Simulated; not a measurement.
# Single-point calculation, with input and output: C₂H₃Zn (charge −1)

The run: single-point calculation of C₂H₃Zn, charge −1. Method and program: RKS PBE-D4/def2-TZVPPD.

The geometry comes from this level: PBE0-D4/def2-TZVPD.

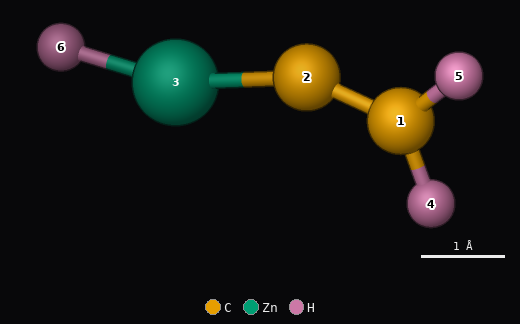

**Figure 1.** The structure (ball-and-stick view, seen at a tilt; atoms are numbered from 1 in the order of the input). Sticks mark near contacts.

Input file:
```yaml
crystal:
  periodic: [false, false, false]
  atoms:
    - {symbol: C, position_ang: [-0.623674, -0.576757, 0.985368]}
    - {symbol: C, position_ang: [-0.072287, 0.281982, 0.140716]}
    - {symbol: Zn, position_ang: [0.874853, 0.692197, -1.391293]}
    - {symbol: H, position_ang: [-0.614497, -1.675396, 0.886257]}
    - {symbol: H, position_ang: [-1.158594, -0.245480, 1.893839]}
    - {symbol: H, position_ang: [1.594198, 1.523455, -2.514887]}
basis:
  gaussian: {orbitals: "def2-TZVPPD.json"}
total_charge: -1
hamiltonian: {xc: pbe, dispersion: d4}
```

Run as:
```bash
dft run in.yaml --threads 2 --pin off --events-out ev --progress --plain --max-ram 4352MiB
```

Output:
```
Functional definition: PBE
  name "PBE"
  cite "Perdew, Burke & Ernzerhof, Phys. Rev. Lett. 77, 3865 (1996) doi:10.1103/PhysRevLett.77.3865"
  parent pbe
  parameter kappa = 0.804
  parameter beta = 0.06672455060314922
  exchange = pbe_x(kappa = kappa, mu = beta*pi^2/3)
  correlation = pbe_c(beta = beta)
1032 factors; their error is unknown
mean field evaluation 1: about -50521.1803 eV, gradient 8.8e1 eV
mean field evaluation 2: about -50428.2809 eV, gradient 2.3e2 eV
mean field evaluation 4: about -50525.4364 eV, gradient 4.1e1 eV
mean field evaluation 8: about -50531.1301 eV, gradient 5.2e-1 eV
mean field evaluation 16: about -50531.0883 eV, gradient 9.3e-4 eV
mean field -50531.08832817 eV, -1856.9832448584 hartree, gradient 6.5e-5 eV, S^2 0.000000; 2 other end points of the search recorded, 0 dependent functions left out
reference -50531.08838580 eV, -1856.9832469762 hartree; 23, 23 occupied and 169, 169 virtual orbitals, 1032 factors
Total energy: -50531.20524970 eV, -1856.9875416453 hartree
```

Key numbers:

```tsv
quantity	value
outcome	converged
total energy	−50531.2052 eV
mean-field energy	−50531.0884 eV
dispersion energy	−0.1169 eV
SCF solution under orbital rotations	stable
hardware	2 threads of Arm Neoverse N1, 23 GiB of memory available, shared host
wall time	5.5 s (CPU time 11 s)
peak memory	0.22 GiB
```
